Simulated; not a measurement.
**C₂H₄FNSi: a few dozen steps of dynamics**

Aim: follow C₂H₄FNSi for 30 steps with a Nosé-Hoover thermostat (300 K) and see how far bonds stretch and how energy moves between motion and potential.

Method: BLYP/def2-SVP; program: unnamed code, Gaussian basis.

### Step 1. The relaxed structure

The structure was relaxed beforehand with PBE0-D4 in a triple-zeta def2 set.

SMILES `F[SiH]1C=NC1`, 9 atoms, charge 0, spin multiplicity 1.

Atoms are counted from 1 here; the program's logs count them from 0.

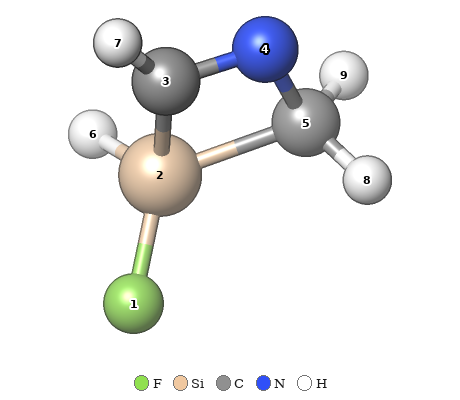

The geometry (fluorine green, silicon light orange, carbon grey, nitrogen blue, hydrogen white); atoms are numbered from 1 in the order of the file.

### Step 2. Dynamics

The input, in.yaml:

```yaml
crystal:
  periodic: [false, false, false]
  atoms:
    - {symbol: F, position_ang: [-1.739615, -0.294883, 1.548533]}
    - {symbol: Si, position_ang: [-0.593369, 0.386475, 0.669338]}
    - {symbol: C, position_ang: [1.148787, -0.262306, 0.648592]}
    - {symbol: N, position_ang: [1.163399, -0.429160, -0.625468]}
    - {symbol: C, position_ang: [-0.240735, -0.208707, -1.077079]}
    - {symbol: H, position_ang: [-0.722104, 1.852327, 0.878967]}
    - {symbol: H, position_ang: [2.051798, -0.402824, 1.239335]}
    - {symbol: H, position_ang: [-0.686251, -1.160591, -1.371918]}
    - {symbol: H, position_ang: [-0.293412, 0.473469, -1.927502]}
basis:
  gaussian: {orbitals: def2-SVP}
hamiltonian: {xc: {name: BLYP}}
md: {timestep: 1 fs, n_steps: 30, ensemble: nvt_nose_hoover, temperature: 300, initial_velocities: maxwell_boltzmann, seed: 904}
```

The run is started by

```
$ dft run in.yaml --threads 2 --pin off --events-out ev --progress --plain --max-ram 4352MiB
```

Standard output:

```text
Functional definition: BLYP
  name "BLYP"
  cite "Becke, Phys. Rev. A 38, 3098 (1988) doi:10.1103/PhysRevA.38.3098"
  cite "Lee, Yang & Parr, Phys. Rev. B 37, 785 (1988) doi:10.1103/PhysRevB.37.785"
  parameter beta = 0.0042
  parameter a = 0.04918
  parameter b = 0.132
  parameter c = 0.2533
  parameter d = 0.349
  exchange = b88_x(beta = beta)
  correlation = lyp_c(a = a, b = b, c = c, d = d)
1064 factors; their error is unknown
mean field evaluation 1: about -14205.0819 eV, gradient 6.2e1 eV
mean field evaluation 2: about -14176.6836 eV, gradient 1.2e2 eV
mean field evaluation 4: about -14214.1742 eV, gradient 1.2e1 eV
mean field evaluation 8: about -14214.4776 eV, gradient 2.5e-1 eV
mean field evaluation 16: about -14214.3939 eV, gradient 3.7e-4 eV
mean field -14214.39388627 eV, -522.3693404581 hartree, gradient 4.5e-5 eV, S^2 0.000000; 0 other end points of the search recorded, 0 dependent functions left out
the calculation of the forces begins
reference -14214.39418611 eV, -522.3693514772 hartree; 23, 23 occupied and 71, 71 virtual orbitals, 1064 factors
md step     0: t =     0.00 fs  T =   300.0 K  F+E_penalty+E_count = -14214.39388627 eV  E_kin = 0.271446 eV  conserved = -14214.12244027 eV  (30 SCF iters)
these checks for a lower state are left out or cut short: starts, cluster_reference, orbital_swaps, neighbouring_geometries, increment
1064 factors; their error is unknown
mean field -14214.37965742 eV, -522.3688175576 hartree, gradient 1.2e-5 eV, S^2 0.000000; 0 other end points of the search recorded, 0 dependent functions left out
the calculation of the forces begins
reference -14214.37995706 eV, -522.3688285691 hartree; 23, 23 occupied and 71, 71 virtual orbitals, 1064 factors
md step     1: t =     1.00 fs  T =   284.3 K  F+E_penalty+E_count = -14214.37965742 eV  E_kin = 0.257260 eV  conserved = -14214.12239810 eV  (31 SCF iters)
these checks for a lower state are left out or cut short: starts, cluster_reference, orbital_swaps, neighbouring_geometries, increment
1064 factors; their error is unknown
mean field evaluation 32: about -14214.3419 eV, gradient 1.7e-4 eV
mean field -14214.34185691 eV, -522.3674284144 hartree, gradient 1.2e-5 eV, S^2 0.000000; 0 other end points of the search recorded, 0 dependent functions left out
the calculation of the forces begins
reference -14214.34215645 eV, -522.3674394223 hartree; 23, 23 occupied and 71, 71 virtual orbitals, 1064 factors
md step     2: t =     2.00 fs  T =   243.9 K  F+E_penalty+E_count = -14214.34185691 eV  E_kin = 0.220698 eV  conserved = -14214.12116211 eV  (31 SCF iters)
[... from here on, the SCF cycles and remarks between the steps are left out ...]
md step     3: t =     3.00 fs  T =   197.5 K  F+E_penalty+E_count = -14214.29866506 eV  E_kin = 0.178701 eV  conserved = -14214.11997746 eV  (32 SCF iters)
md step     4: t =     4.00 fs  T =   164.9 K  F+E_penalty+E_count = -14214.26862313 eV  E_kin = 0.149179 eV  conserved = -14214.11947718 eV  (33 SCF iters)
md step     5: t =     5.00 fs  T =   154.2 K  F+E_penalty+E_count = -14214.25944871 eV  E_kin = 0.139557 eV  conserved = -14214.11995393 eV  (32 SCF iters)
md step     6: t =     6.00 fs  T =   157.7 K  F+E_penalty+E_count = -14214.26366778 eV  E_kin = 0.142668 eV  conserved = -14214.12110476 eV  (32 SCF iters)
md step     7: t =     7.00 fs  T =   158.4 K  F+E_penalty+E_count = -14214.26473833 eV  E_kin = 0.143341 eV  conserved = -14214.12156016 eV  (32 SCF iters)
md step     8: t =     8.00 fs  T =   152.0 K  F+E_penalty+E_count = -14214.25759861 eV  E_kin = 0.137519 eV  conserved = -14214.12031090 eV  (33 SCF iters)
md step     9: t =     9.00 fs  T =   156.6 K  F+E_penalty+E_count = -14214.26066293 eV  E_kin = 0.141732 eV  conserved = -14214.11924520 eV  (33 SCF iters)
md step    10: t =    10.00 fs  T =   185.9 K  F+E_penalty+E_count = -14214.28828569 eV  E_kin = 0.168178 eV  conserved = -14214.12052843 eV  (33 SCF iters)
md step    11: t =    11.00 fs  T =   221.9 K  F+E_penalty+E_count = -14214.32241378 eV  E_kin = 0.200758 eV  conserved = -14214.12221811 eV  (33 SCF iters)
md step    12: t =    12.00 fs  T =   239.4 K  F+E_penalty+E_count = -14214.33800033 eV  E_kin = 0.216570 eV  conserved = -14214.12216264 eV  (33 SCF iters)
md step    13: t =    13.00 fs  T =   236.2 K  F+E_penalty+E_count = -14214.33390254 eV  E_kin = 0.213721 eV  conserved = -14214.12109947 eV  (33 SCF iters)
md step    14: t =    14.00 fs  T =   227.9 K  F+E_penalty+E_count = -14214.32532013 eV  E_kin = 0.206213 eV  conserved = -14214.12021427 eV  (33 SCF iters)
md step    15: t =    15.00 fs  T =   229.0 K  F+E_penalty+E_count = -14214.32591338 eV  E_kin = 0.207218 eV  conserved = -14214.11999978 eV  (33 SCF iters)
md step    16: t =    16.00 fs  T =   242.5 K  F+E_penalty+E_count = -14214.33865292 eV  E_kin = 0.219452 eV  conserved = -14214.12071864 eV  (33 SCF iters)
md step    17: t =    17.00 fs  T =   256.4 K  F+E_penalty+E_count = -14214.35222822 eV  E_kin = 0.231984 eV  conserved = -14214.12199669 eV  (33 SCF iters)
md step    18: t =    18.00 fs  T =   252.0 K  F+E_penalty+E_count = -14214.34832657 eV  E_kin = 0.227982 eV  conserved = -14214.12234464 eV  (52 SCF iters)
md step    19: t =    19.00 fs  T =   226.7 K  F+E_penalty+E_count = -14214.32372541 eV  E_kin = 0.205155 eV  conserved = -14214.12080952 eV  (33 SCF iters)
md step    20: t =    20.00 fs  T =   203.6 K  F+E_penalty+E_count = -14214.30128582 eV  E_kin = 0.184237 eV  conserved = -14214.11951441 eV  (33 SCF iters)
md step    21: t =    21.00 fs  T =   200.7 K  F+E_penalty+E_count = -14214.29945130 eV  E_kin = 0.181639 eV  conserved = -14214.12050120 eV  (33 SCF iters)
md step    22: t =    22.00 fs  T =   206.4 K  F+E_penalty+E_count = -14214.30543813 eV  E_kin = 0.186729 eV  conserved = -14214.12163625 eV  (33 SCF iters)
md step    23: t =    23.00 fs  T =   203.9 K  F+E_penalty+E_count = -14214.30252765 eV  E_kin = 0.184485 eV  conserved = -14214.12122235 eV  (33 SCF iters)
md step    24: t =    24.00 fs  T =   196.7 K  F+E_penalty+E_count = -14214.29485841 eV  E_kin = 0.177957 eV  conserved = -14214.12033880 eV  (33 SCF iters)
md step    25: t =    25.00 fs  T =   197.8 K  F+E_penalty+E_count = -14214.29512624 eV  E_kin = 0.178949 eV  conserved = -14214.11988228 eV  (33 SCF iters)
md step    26: t =    26.00 fs  T =   214.9 K  F+E_penalty+E_count = -14214.31043899 eV  E_kin = 0.194407 eV  conserved = -14214.12002973 eV  (33 SCF iters)
md step    27: t =    27.00 fs  T =   244.6 K  F+E_penalty+E_count = -14214.33795766 eV  E_kin = 0.221318 eV  conserved = -14214.12097550 eV  (33 SCF iters)
md step    28: t =    28.00 fs  T =   271.0 K  F+E_penalty+E_count = -14214.36276403 eV  E_kin = 0.245181 eV  conserved = -14214.12230886 eV  (31 SCF iters)
md step    29: t =    29.00 fs  T =   274.3 K  F+E_penalty+E_count = -14214.36562509 eV  E_kin = 0.248230 eV  conserved = -14214.12253868 eV  (32 SCF iters)
these checks for a lower state are left out or cut short: starts, cluster_reference, orbital_swaps, neighbouring_geometries, increment
1064 factors; their error is unknown
mean field evaluation 256: about -14214.3446 eV, gradient 1.7e-4 eV
mean field -14214.34460897 eV, -522.3675295510 hartree, gradient 1.6e-5 eV, S^2 0.000000; 0 other end points of the search recorded, 0 dependent functions left out
the calculation of the forces begins
reference -14214.34491304 eV, -522.3675407252 hartree; 23, 23 occupied and 71, 71 virtual orbitals, 1064 factors
1064 factors; their error is unknown
mean field -14214.34460897 eV, -522.3675295510 hartree, gradient 1.6e-5 eV, S^2 0.000000; 1 other end points of the search recorded, 0 dependent functions left out
the calculation of the forces begins
reference -14214.34491304 eV, -522.3675407252 hartree; 23, 23 occupied and 71, 71 virtual orbitals, 1064 factors
md step    30: t =    30.00 fs  T =   253.3 K  F+E_penalty+E_count = -14214.34460897 eV  E_kin = 0.229182 eV  conserved = -14214.12098090 eV  (52 SCF iters)
Total energy: -14214.34491304 eV, -522.3675407252 hartree
Atom 0 at    -1.797475    -0.269904     1.649094 Å, force     0.183751    -0.205016    -0.201443 eV/Å
Atom 1 at    -0.619092     0.374312     0.681081 Å, force    -0.068615    -0.517848    -0.782396 eV/Å
Atom 2 at     1.178087    -0.285107     0.633487 Å, force    -1.593760     0.377590    -0.955971 eV/Å
Atom 3 at     1.231634    -0.421174    -0.662511 Å, force    -0.273900    -0.011048     0.023548 eV/Å
Atom 4 at    -0.188919    -0.195298    -1.175861 Å, force     0.020296    -0.831774     0.638893 eV/Å
Atom 5 at    -0.924164     1.817379     0.806124 Å, force     0.258253     0.478462     0.074712 eV/Å
Atom 6 at     2.003440    -0.478372     1.284616 Å, force     1.147816    -0.162367     0.651242 eV/Å
Atom 7 at    -0.608938    -1.174689    -1.564418 Å, force     0.261721     0.466810     0.508298 eV/Å
Atom 8 at    -0.227828     0.467096    -2.058165 Å, force     0.064439     0.405191     0.043117 eV/Å
Dipole moment:    -0.006089     0.106015    -0.000128 e Å
```

It took 48 s on 2 threads of Arm Neoverse V1, shared host; peak memory 0.51 GiB.

### Step 3. The trajectory

Every 2 steps, with energies from the start:

| time (fs) | T (K) | potential (meV) | conserved (meV) | Si2–C5 (Å) |
| --- | --- | --- | --- | --- |
| 0.0 | 300 | 0.0 | 0.00 | 1.878 |
| 2.0 | 244 | 52.0 | 1.28 | 1.857 |
| 4.0 | 165 | 125.3 | 2.96 | 1.839 |
| 6.0 | 158 | 130.2 | 1.33 | 1.831 |
| 8.0 | 152 | 136.3 | 2.13 | 1.833 |
| 10.0 | 186 | 105.6 | 1.91 | 1.844 |
| 12.0 | 239 | 55.9 | 0.28 | 1.861 |
| 14.0 | 228 | 68.6 | 2.23 | 1.882 |
| 16.0 | 243 | 55.2 | 1.72 | 1.904 |
| 18.0 | 252 | 45.6 | 0.09 | 1.928 |
| 20.0 | 204 | 92.6 | 2.93 | 1.950 |
| 22.0 | 206 | 88.4 | 0.80 | 1.967 |
| 24.0 | 197 | 99.0 | 2.10 | 1.978 |
| 26.0 | 215 | 83.4 | 2.41 | 1.984 |
| 28.0 | 271 | 31.1 | 0.13 | 1.988 |
| 30.0 | 253 | 49.3 | 1.46 | 1.989 |

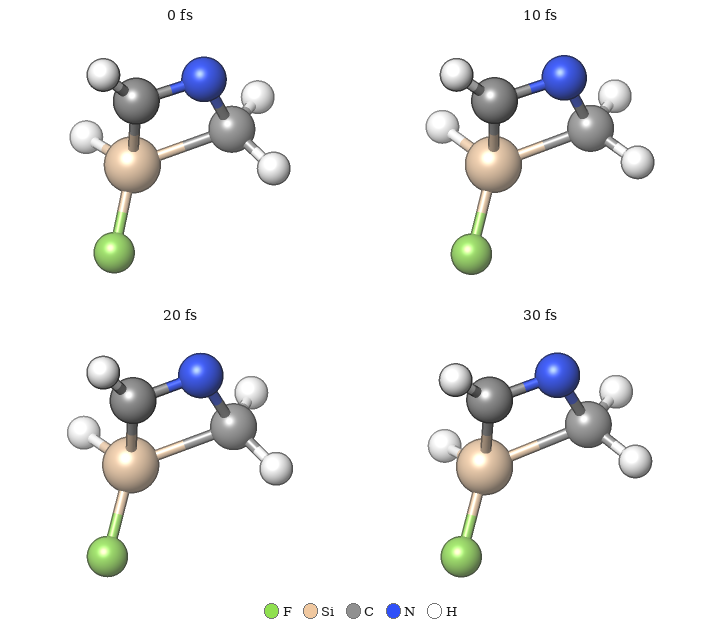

Four frames; sticks are those of the first frame.

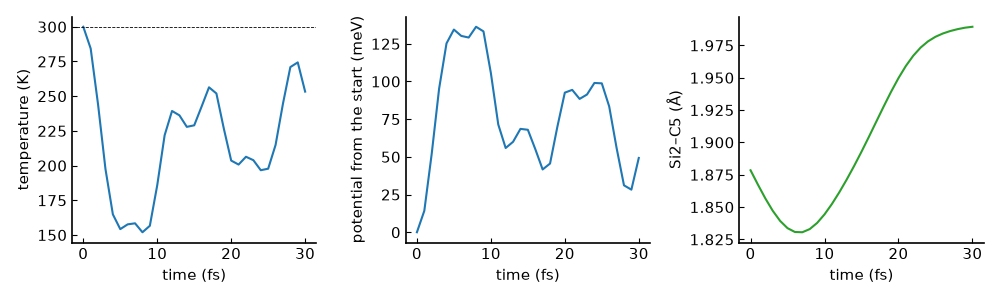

Temperature (the set value dashed), potential energy and the bond that swings most.

Positions (Å) and forces (eV/Å) at 30.0 fs:

```xyz
9

F    -1.797   -0.270    1.649    0.184   -0.205   -0.201
Si   -0.619    0.374    0.681   -0.069   -0.518   -0.782
C     1.178   -0.285    0.633   -1.594    0.378   -0.956
N     1.232   -0.421   -0.663   -0.274   -0.011    0.024
C    -0.189   -0.195   -1.176    0.020   -0.832    0.639
H    -0.924    1.817    0.806    0.258    0.478    0.075
H     2.003   -0.478    1.285    1.148   -0.162    0.651
H    -0.609   -1.175   -1.564    0.262    0.467    0.508
H    -0.228    0.467   -2.058    0.064    0.405    0.043
```

### Step 4. Summary of results

| quantity | value |
| --- | --- |
| length | 30 steps of 1.0 fs |
| temperature, first and last frame | 300, 253 K |
| temperature, second half | mean 230 K, from 197 to 274 K |
| swing of the potential | 136 meV |
| largest change of the conserved energy | 3.19 meV |
| range of Si2–C5 | 1.831 to 1.989 Å |

What this shows: From 300 K at the start the temperature swings between 152 and 300 K: with 9 atoms it has no steady value yet; starting near a minimum, about half of the kinetic energy flows into the potential. The conserved energy moves by 3.19 meV, 2.3 % of the potential's swing, so the step is short enough for this stretch. Si2–C5 swings most, by 0.16 Å; no bond breaks. A run of 30 fs gives no averages.
